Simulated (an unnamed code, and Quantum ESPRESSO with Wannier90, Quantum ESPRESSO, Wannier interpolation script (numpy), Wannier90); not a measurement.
**NiPt: Hall conductivities by two programs**

The same cell of NiPt goes through two programs. Which numbers are robust?

Main program and level: unnamed code, and Quantum ESPRESSO with Wannier90; PBE, plane waves, spinors with spin–orbit coupling; Wannier interpolation.

### 1. The starting structure

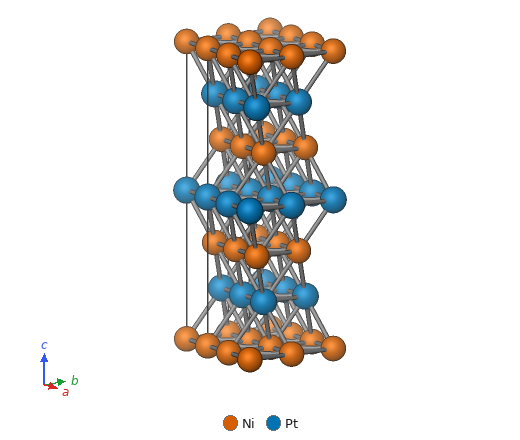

Start, viewed slightly off an axis; nickel orange, platinum blue. 3×2×1 cells are drawn. This picture shows the conventional cell, with its axes. Some periodic images of atoms are drawn too.

The cell is taken from the Materials Project. The cell comes from a database of computed structures and need not be a phase that has been made.

### 2. SCF on spinors, the unnamed code

Anomalous and spin Hall currents need spin–orbit coupling here, so the states are spinors from the start. The run fixes the density and the energy scale for the windows of the Wannier step. With the coupling on, the direction of the moments lowers the symmetry and decides which components may be finite. A path through the zone is solved too, as a test for the model.

Starting order: parallel moments, majority spin along (0.00, 0.00, 1.00).

The input, input.yaml:

```yaml
crystal:
  lattice:
    - [1.3535998424, 0.7815012334, 4.2296453483]
    - [-1.3535998424, 0.7815012334, 4.2296453483]
    - [0.0, -1.5630024668, 4.2296453483]
  atoms:
    - { symbol: Ni, position: [0.0, 0.0, 0.0], spin: 1.0, spin_axis: [0.0, 0.0, 1.0] }
    - { symbol: Pt, position: [0.5, 0.5, 0.5] }
kpoints:
  mp_grid: { grid: [9, 9, 9] }
  band_path:
    path:
      - [0.0, 0.0, 0.0]
      - [0.5, 0.5, 0.5]
      - [0.8105739669, 0.1894260331, 0.5]
      - [0.5, -0.1894260331, 0.1894260331]
      - [0.5, 0.0, 0.0]
      - [0.0, 0.0, 0.0]
    npoints: 15
scf:
  occupations: { method: fermi_dirac, width: 0.05 }
  n_extra_bands: 18
  max_iter: 120
hamiltonian:
  xc: pbe
  pseudopotentials: { kind: nc_fr }
magnetization:
  noncollinear: true
  spin_orbit: true
basis:
  ecutwfc: 1070.0
output:
  write_bands: true
  eigenvalues: true
checkpoint:
  write: ck
```

On the command line:

```console
> dft run input.yaml --threads 2 --pin off --max-ram 6144MiB --backend cpu --events-out ev --progress --plain --runs-dir out
```

Numbers of over 12 decimals in the logs are rounded to 6 here.

The log of the run:

```text
Warning: basis.ecutwfc = 1070 eV is below the records' recommended 1333.357926 eV, and the density's cutoff is lower with it unless basis.ecutrho_ratio is high enough to keep the records' density cutoff: compare with a run at a higher cutoff
[...]
k-point 0: bands = [... 32 lower, 19.9943, 20.0558, 20.2044, 20.6075, 20.6092, 20.6411, 20.9518, 21.2349, ... 14 higher]
  k-point 1: bands = [... 32 lower, 19.5343, 19.6665, 19.9123, 20.0851, 20.2903, 20.9867, 22.5240, 22.7697, ... 14 higher]
  k-point 2: bands = [... 32 lower, 19.3773, 19.6609, 19.8477, 19.9972, 20.2690, 20.7718, 24.3548, 24.5825, ... 14 higher]
  k-point 84: bands = [... 32 lower, 19.2844, 19.4769, 19.6892, 19.7382, 19.8856, 20.1668, 20.3418, 20.6742, ... 14 higher]
[key lines of the parts left out:]
SCF converged after 18 iterations
Magnetization: |M| = 0.9494 μB,  M = (-0.0000, +0.0000, +0.9494) μB
Free energy (F): -8124.890913 eV
Fermi energy:    20.762048 eV
```

Wall time 1.7 min (2 threads of Arm Neoverse V2, shared host); peak memory 0.82 GiB; 3.4 min of CPU time.

This step gave:

| Quantity | Value |
| --- | --- |
| Fermi energy | 20.76 eV |
| magnetization | 0.9494 μB |

The run ends ferromagnetic, in the typed pattern.

The cutoff lies under the one recommended for these potentials, to save time; total energies need not be converged at it.

### 3. Wannier functions

Hall sums need up to millions of k-points, far too many to solve directly. Wannier functions carry the Hamiltonian from a coarse mesh to any point. States in the frozen window are kept exactly on the mesh, and the wide outer window gives the s and p orbitals states to project on.

Trial orbitals: Ni 4s, Ni 4p, Ni 3d, Pt 6s, Pt 6p and Pt 5d (36 spinor functions). The windows are counted from the Fermi energy of the run before: outer to 44.0 eV above it, frozen to 3.0 eV.

input.yaml, the sections that differ from step 2:

```yaml
kpoints:
  mp_grid: { grid: [9, 9, 9] }
checkpoint:
  read: ck
  post_process_only: true
output:
  wannier:
    kmesh: [6, 6, 6]
    projections:
      - { species: Ni, l: s, shell: 4 }
      - { species: Ni, l: p, shell: 4 }
      - { species: Ni, l: d, shell: 3 }
      - { species: Pt, l: s, shell: 6 }
      - { species: Pt, l: p, shell: 6 }
      - { species: Pt, l: d, shell: 5 }
    seedname: w
    disentanglement: { window: [10.8, 64.81], frozen_window: [10.8, 23.76] }
# crystal, scf, hamiltonian, magnetization, basis: as in step 2
```

The log of the run:

```text
[...]
Ni: the file doesn't list 4p, so it is added from the neutral free atom
Pt: the file doesn't list 6p, so it is added from the neutral free atom
[...]
Crystal: 2 atoms, lattice volume = 26.846 Å³
Basis set: ecut = 1070 eV, 2117 PW (Γ), FFT grids on a1−a3, a2−a3, a3
Bands: 54, of which v1, the nominal top of the filled ones, is band 36 counted from 1 (35 counted from 0)
[...]
--- Band table (eV; the first three rows and the last of 85) ---
  k-point 0: bands = [... 32 lower, 19.9943, 20.0558, 20.2044, 20.6075, 20.6092, 20.6411, 20.9518, 21.2349, ... 14 higher]
  k-point 1: bands = [... 32 lower, 19.5343, 19.6665, 19.9123, 20.0851, 20.2903, 20.9867, 22.5240, 22.7697, ... 14 higher]
  k-point 2: bands = [... 32 lower, 19.3773, 19.6609, 19.8477, 19.9972, 20.2690, 20.7718, 24.3548, 24.5825, ... 14 higher]
  k-point 84: bands = [... 32 lower, 19.2844, 19.4769, 19.6892, 19.7382, 19.8856, 20.1668, 20.3418, 20.6742, ... 14 higher]
[key lines of the parts left out:]
Magnetization: |M| = 0.9494 μB,  M = (-0.0000, +0.0000, +0.9494) μB
Free energy (F): -8124.890913 eV
Fermi energy:    20.762048 eV
```

Run time: 17 min. Hardware: 2 threads; peak memory 2.9 GiB; 35 min of CPU time.

The run warns that some states missed the solver's threshold; the test on the path below shows whether that reached the model.

The run wrote the overlaps, projections and energies for the next step.

### 4. Berry-phase sums

The Berry curvature peaks sharply where spin–orbit coupling splits states near the Fermi energy, so the sum is repeated on finer meshes, and a temperature smooths the occupation step.

A script picks the subspace from the projections, lowers the spread by a short descent, and takes spin and orbital operators from the orthonormalised projections. Pairs of states closer than 0.02 eV are damped in the spin and orbital sums (the key broadening serves the optics alone). Meshes are rounded to multiples of the Wannier mesh, and the results are averaged over the point group, which imposes its zeros and equalities. The tops of the windows are set anew from the energies on the Wannier mesh. The key l_leaves_out drops the listed p shells from the orbital operator. Vectors are given as (σ_yz, σ_zx, σ_xy). The axis is that of the majority spin, which the programs print as a positive magnetization (up less down electrons); the magnetic moment of electrons points against their spin, so papers that count along it give the other sign.

The input, berry.in:

```
seed = w
model = projections
fermi_energy = 20.76205
temperature = 300
threads = 2
electrons = 20
moments = 0.000 0.000 0.755  -0.000 0.000 0.187
meshes = 18 18 18  36 36 36  54 54 54
reduce_mesh = true
outer_window = 10.8 63.58
frozen_window = 10.8 23.76
subspace_iterations = 15
spread_steps = 150
start = atomic
l_leaves_out = 2 5  # p shells of the metals
broadening = 0.1
plane = -0.0 -0.5 -0.5  0 1 0  0 0 1
plane_points = 61
node_window = 0.2
node_mesh = 14
tight_binding_limit = true
bands_file = bands.tsv
path = 0 0 0  0.5 0.5 0.5  0.81057397 0.18942603 0.5  0.5 -0.18942603 0.18942603  0.5 0 -0  0 0 0
check_window = 1.5
```

On the command line:

```console
> python berry.py berry.in
```

The log of the run:

```text
Wannier interpolation of Berry-phase quantities

 bands 86, functions 36, k-points 216 (6 6 6), neighbours 8
 states in the outer window: 62 to 69; frozen: 20 to 24
 subspace: Omega_I = 24.7057 A^2 after 15 iterations; least singular value of the projections 5.83e-02; spread descent 69 steps; share on the trial orbitals 0.9912
 total spread 40.0128 A^2
   n      centre (A)                     spread (A^2)
   1    0.0000    0.0000    0.0000     1.3589
   2    0.0000    0.0000    0.0000     1.3685
   3    0.0000    0.0000    0.0000     1.7093
   4    0.0000    0.0000    0.0000     1.7399
   5    0.0000    0.0000    0.0000     1.5969
   6    0.0000    0.0000    0.0000     1.6124
[...]
sums are averaged over 12 operations of the point group (6 with time reversal)
 Fermi level of the model for 20 electrons at 300 K: 20.7690 eV (+7 meV from the typed one)

 bands on the path within 1.5 eV of the Fermi level: miss against the run's own, r.m.s. 3.2 meV, largest 39 meV (1140 levels)
 model ready after 41 s

 anomalous Hall conductivity at the Fermi level (S/cm)
   mesh            T = 0: yz          zx          xy    |  T: yz          zx          xy       seconds   points summed
   18   18   18          0.0         0.0       280.3  |         0.0         0.0       422.6       9.1      5832
   36   36   36          0.0         0.0       -78.9  |         0.0         0.0       118.3      10.6      6912
   54   54   54          0.0         0.0       -19.9  |         0.0         0.0       195.8      25.2     18360
 mesh 18 18 18: spin Hall z:xy x:yz y:zx    1573.9    2281.6     875.6; orbital    1663.3    1305.8    1586.8; Nernst   0.000   0.000  -4.877
 mesh 36 36 36: spin Hall z:xy x:yz y:zx    1572.7    2058.0     651.4; orbital    1778.2    1233.0    1574.2; Nernst   0.000   0.000  -6.473
 mesh 54 54 54: spin Hall z:xy x:yz y:zx    1590.6    2209.9     752.6; orbital    1744.1    1309.3    1604.8; Nernst   0.000   0.000  -3.014
 without the off-diagonal position elements, mesh 36 36 36, at T:         0.0         0.0       123.8
 largest part removed by the averaging on the shifted mesh 18 18 18 (noise of model and mesh): ahc 205, shc 112, ohc 83

 at the Fermi level, T = 300 K: states below 19.999, density of states 3.206 /eV a cell
 anomalous Nernst conductivity yz zx xy (A/(m K)):     0.000     0.000    -3.014
 plasma energies xx yy zz (eV):    6.241    6.241    4.985
 spin moment of the model (muB):    0.000    0.000    0.979
 orbital moment about the atoms (muB):   0.0000   0.0000   0.1031
 spin Hall conductivity ((hbar/e) S/cm); rows current, columns field
   x      -270.9        0.0        0.0
             0.0      270.9     2209.9
             0.0     -752.6        0.0
   y         0.0      270.9    -2209.9
           270.9        0.0        0.0
           752.6        0.0        0.0
   z         0.0     1590.6        0.0
         -1590.6        0.0        0.0
             0.0        0.0        0.0
 orbital (atom-centred) Hall conductivity ((hbar/e) S/cm); rows current, columns field
   x      -333.7        0.0        0.0
             0.0      333.7     1309.3
             0.0    -1604.8        0.0
   y         0.0      333.7    -1309.3
           333.7        0.0        0.0
          1604.8        0.0        0.0
   z         0.0     1744.1        0.0
         -1744.1        0.0        0.0
             0.0        0.0        0.0
[...]
curvature map on 61 x 61 points: largest |Omega| x y z (A^2)      205.4      123.3      150.9

 touching points of neighbouring bands within 0.2 eV: 40 found (19 s; the search isn't exhaustive)
    k (fractional)              lower band  E-EF (eV)  Chern number
   0.0151   0.0135   0.0135       20      -0.170 line or unresolved
   0.3741  -0.1952  -0.1952       18      -0.063 line or unresolved
  -0.1952   0.3741  -0.1952       18      -0.063 line or unresolved
  -0.1946  -0.1946   0.3745       18      -0.062 line or unresolved
   0.1946   0.1946  -0.3745       18      -0.062 line or unresolved
  -0.3741   0.1952   0.1952       18      -0.063 line or unresolved
   0.1952  -0.3741   0.1952       18      -0.063 line or unresolved
   0.0260   0.0260   0.0260       21      -0.164       +1
   0.0281   0.0281  -0.3260       21      -0.029       +1
  -0.3260   0.0281   0.0281       21      -0.029       +1
   0.0281  -0.3260   0.0281       21      -0.029       +1
   0.3131  -0.0537   0.0962       21       0.096 line or unresolved
  -0.0537   0.3131   0.0962       21       0.096 line or unresolved
  -0.0536   0.0962   0.3132       21       0.096 line or unresolved
   0.0962  -0.0536   0.3132       21       0.096 line or unresolved
   0.3130   0.0960  -0.0538       21       0.096 line or unresolved
   0.0960   0.3131  -0.0538       21       0.096 line or unresolved
   0.3903   0.3903  -0.1650       17      -0.048 line or unresolved
   0.3903  -0.1647   0.3905       17      -0.047 line or unresolved
  -0.1647   0.3903   0.3905       17      -0.047 line or unresolved
  -0.0962   0.0536  -0.3132       21       0.096 line or unresolved
   0.0536  -0.0962  -0.3132       21       0.096 line or unresolved
  -0.3131   0.0537  -0.0962       21       0.096 line or unresolved
   0.0537  -0.3131  -0.0962       21       0.096 line or unresolved
  -0.3130  -0.0960   0.0538       21       0.096 line or unresolved
  -0.0960  -0.3131   0.0538       21       0.096 line or unresolved
   0.1108  -0.4100  -0.4003       17       0.031       +1
  -0.4003  -0.4100   0.1109       17       0.031       +1
  -0.4100   0.1108  -0.4003       17       0.031       +1
  -0.3723  -0.4474  -0.0354       20       0.103       +1
  -0.3722  -0.0355  -0.4473       20       0.103       +1
  -0.0355  -0.3722  -0.4473       20       0.103       +1
  -0.0036  -0.0036   0.4034       19      -0.022 line or unresolved
  -0.0038   0.4031  -0.0040       19      -0.021 line or unresolved
   0.4031  -0.0038  -0.0040       19      -0.021 line or unresolved
   0.4474   0.3723   0.0354       20       0.103       -1
   0.0355   0.3722   0.4473       20       0.103       -1
   0.3722   0.0355   0.4473       20       0.103       -1
   0.3643   0.3928  -0.1045       16      -0.191       -1
   0.3643  -0.1044   0.3928       16      -0.191       -1

 done after 123 s
```

Run time: 2.1 min. Hardware: 2 threads; peak memory 0.97 GiB.

The model follows the run's bands within 1.5 eV of the Fermi energy to 3.2 meV r.m.s. and 39 meV at worst, inside the 50 and 400 meV that were set as limits.

On the meshes from coarse to fine the Hall conductivity along the spin axis at 300 K reads 423, 118 and 196 S/cm. The last step changes it by about 40 %, so the sum is not converged.

On the meshes from coarse to fine the spin Hall component z:xy at 300 K reads 1574, 1573 and 1591 (hbar/e) S/cm. The last step changes it by about 1 %, so at the Fermi energy the sum has settled for this model.

T = 300 K, mesh [54, 54, 54]. The anomalous Hall conductivity, xy by shift of the Fermi energy, zero at the neutral filling:

| shift of the Fermi energy (eV) | anomalous Hall conductivity, xy (S/cm) |
| --- | --- |
| -1.50 | -879 |
| -1.25 | -152 |
| -1.00 | -617 |
| -0.75 | -2359 |
| -0.50 | -1061 |
| -0.25 | -462 |
| 0.00 | 196 |
| 0.25 | 257 |
| 0.50 | 740 |
| 0.75 | 468 |
| 1.00 | 207 |
| 1.25 | 151 |
| 1.50 | 88.1 |

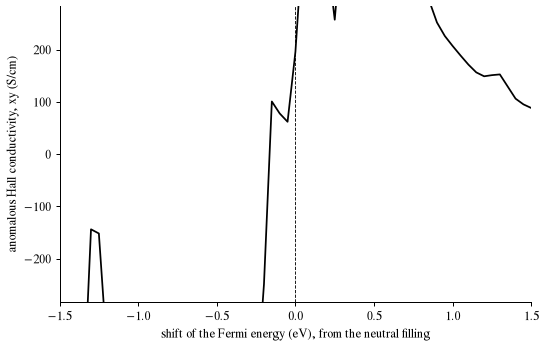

Anomalous Hall conductivity, xy, plotted against shift of the Fermi energy. Below 1 eV the curve runs off the scale.

T = 300 K, mesh [54, 54, 54]. The spin Hall conductivity, z:xy by shift of the Fermi energy, zero at the neutral filling:

| shift of the Fermi energy (eV) | spin Hall conductivity, z:xy ((hbar/e) S/cm) |
| --- | --- |
| -1.50 | -660 |
| -1.25 | -212 |
| -1.00 | 202 |
| -0.75 | 942 |
| -0.50 | 1315 |
| -0.25 | 1384 |
| 0.00 | 1591 |
| 0.25 | 1800 |
| 0.50 | 1425 |
| 0.75 | 902 |
| 1.00 | 575 |
| 1.25 | 432 |
| 1.50 | 392 |

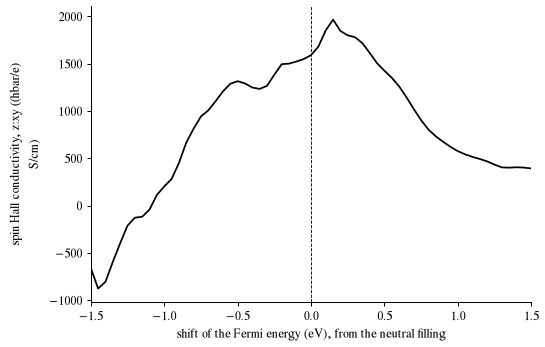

Spin Hall conductivity, z:xy against shift of the Fermi energy.

### 5. Self-consistent run, Quantum ESPRESSO

The second program starts from the same cell and the same pattern of moments (typed as fractions of the valence charge, somewhat larger).

Starting order: parallel moments, majority spin along (0.00, 0.00, 1.00).

The input, scf.in:

```
&control
  calculation = 'scf', prefix = 'w', outdir = './tmp', pseudo_dir = './pseudo'
/
&system
  ibrav = 0, nat = 2, ntyp = 2
  ecutwfc = 83
  occupations = 'smearing', smearing = 'mv', degauss = 0.009996
  nbnd = 55
  noncolin = .true., lspinorb = .true.
  starting_magnetization(1) = 0.083, angle1(1) = 0.0000, angle2(1) = 0.0000
/
&electrons
  conv_thr = 1e-09, mixing_beta = 0.4, mixing_mode = 'TF', electron_maxstep = 100
/
CELL_PARAMETERS angstrom
 1.35359984 0.78150123 4.22964535
 -1.35359984 0.78150123 4.22964535
 0.00000000 -1.56300247 4.22964535
ATOMIC_SPECIES
 Ni 1.0 Ni.upf
 Pt 1.0 Pt.upf
ATOMIC_POSITIONS crystal
 Ni 0.00000000 0.00000000 0.00000000
 Pt 0.50000000 0.50000000 0.50000000
K_POINTS automatic
 9 9 9 0 0 0
```

On the command line:

```console
> OMP_NUM_THREADS=1 mpirun -n 2 pw.x -nk 2 -in scf.in > scf.out
```

The log of the run:

```text
[excerpt: banner, timings and solver notes left out]
Program PWSCF v.7.5 starts
     bravais-lattice index     =            0
     lattice parameter (alat)  =       8.5212  a.u.
     unit-cell volume          =     181.1639 (a.u.)^3
     number of atoms/cell      =            2
     number of atomic types    =            2
     number of electrons       =        36.00
     number of Kohn-Sham states=           55
[...]
Called by *egterg:
     Called by h_psi:
     General routines
     Parallel routines
=------------------------------------------------------------------------------=
   JOB DONE.
=------------------------------------------------------------------------------=
=------------------------------------------------------------------------------=
   JOB DONE.
=------------------------------------------------------------------------------=
[key lines of the parts left out:]
total magnetization       =     0.00    -0.00     0.96 Bohr mag/cell
!    total energy              =    -597.17283200 Ry
the Fermi energy is    20.7679 ev
convergence has been achieved in  13 iterations
```

Numbers from this step:

* Fermi energy: 20.77 eV
* magnetization: 0, 0, 0.96 μB
* absolute magnetization: 1.08 μB

The run ends ferromagnetic, in the typed pattern.

### 6. Non-self-consistent run

This interface needs every point of a uniform mesh, without symmetry, and many empty states for the outer window.

The input, nscf.in:

```
&control
  calculation = 'nscf', prefix = 'w', outdir = './tmp', pseudo_dir = './pseudo', verbosity = 'low'
/
&system
  ibrav = 0, nat = 2, ntyp = 2
  ecutwfc = 83
  occupations = 'smearing', smearing = 'mv', degauss = 0.009996
  nbnd = 90
  noncolin = .true., lspinorb = .true.
  starting_magnetization(1) = 0.083, angle1(1) = 0.0000, angle2(1) = 0.0000
  nosym = .true., noinv = .true.
/
&electrons
  conv_thr = 1e-09, mixing_beta = 0.4, mixing_mode = 'TF', electron_maxstep = 100, diago_full_acc = .true.
/
CELL_PARAMETERS angstrom
 1.35359984 0.78150123 4.22964535
 -1.35359984 0.78150123 4.22964535
 0.00000000 -1.56300247 4.22964535
ATOMIC_SPECIES
 Ni 1.0 Ni.upf
 Pt 1.0 Pt.upf
ATOMIC_POSITIONS crystal
 Ni 0.00000000 0.00000000 0.00000000
 Pt 0.50000000 0.50000000 0.50000000
K_POINTS crystal
216
 0.0000000000 0.0000000000 0.0000000000 0.00462963
 0.0000000000 0.0000000000 0.1666666667 0.00462963
 0.0000000000 0.0000000000 0.3333333333 0.00462963
 ... (the rest of the uniform mesh)
```

On the command line:

```console
> OMP_NUM_THREADS=1 mpirun -n 2 pw.x -nk 2 -in nscf.in > nscf.out
```

The log of the run:

```text
[excerpt: banner, timings and solver notes left out]
[banner, memory and clock lines left out]
     bravais-lattice index     =            0
     lattice parameter (alat)  =       8.5212  a.u.
     unit-cell volume          =     181.1639 (a.u.)^3
     number of atoms/cell      =            2
     number of atomic types    =            2
     number of electrons       =        36.00
     number of Kohn-Sham states=           90
     kinetic-energy cutoff     =      83.0000  Ry
     charge density cutoff     =     332.0000  Ry
[...]
new r_m :   0.2406 (alat units)  2.0499 (a.u.) for type    2
     The potential is recalculated from file :
     ./tmp/w.save/charge-density
     Starting wfcs are   40 randomized atomic wfcs +   50 random wfcs
     Band Structure Calculation
     End of band structure calculation
     Number of k-points >= 100: set verbosity='high' to print the bands.
     the Fermi energy is    20.7298 ev
     (compare with:    20.7679 eV, computed in scf)
     XML data file, pseudopotentials, collected wavefunctions
```

[end of part 1 of 2]

[Logs and program files are shortened in this print: banners, set-up blocks, solver, clock and traceback lines can be left out without a mark of their own.]

[Logs are printed without paths, hosts, clocks, repeated set-up lines and the standing remarks that a program may print on its own settings, such as how far it seeks lower states.]

[Hosts, paths, dates, database ids (printed as entryN), source tags and the programs' standing remarks are cut or masked in the printed files.]

[Where a cell is said to come from a database of computed structures, the database is the Materials Project.]

[Lattice constants of own cells that a recipe calls measured were typed without a cited source.]
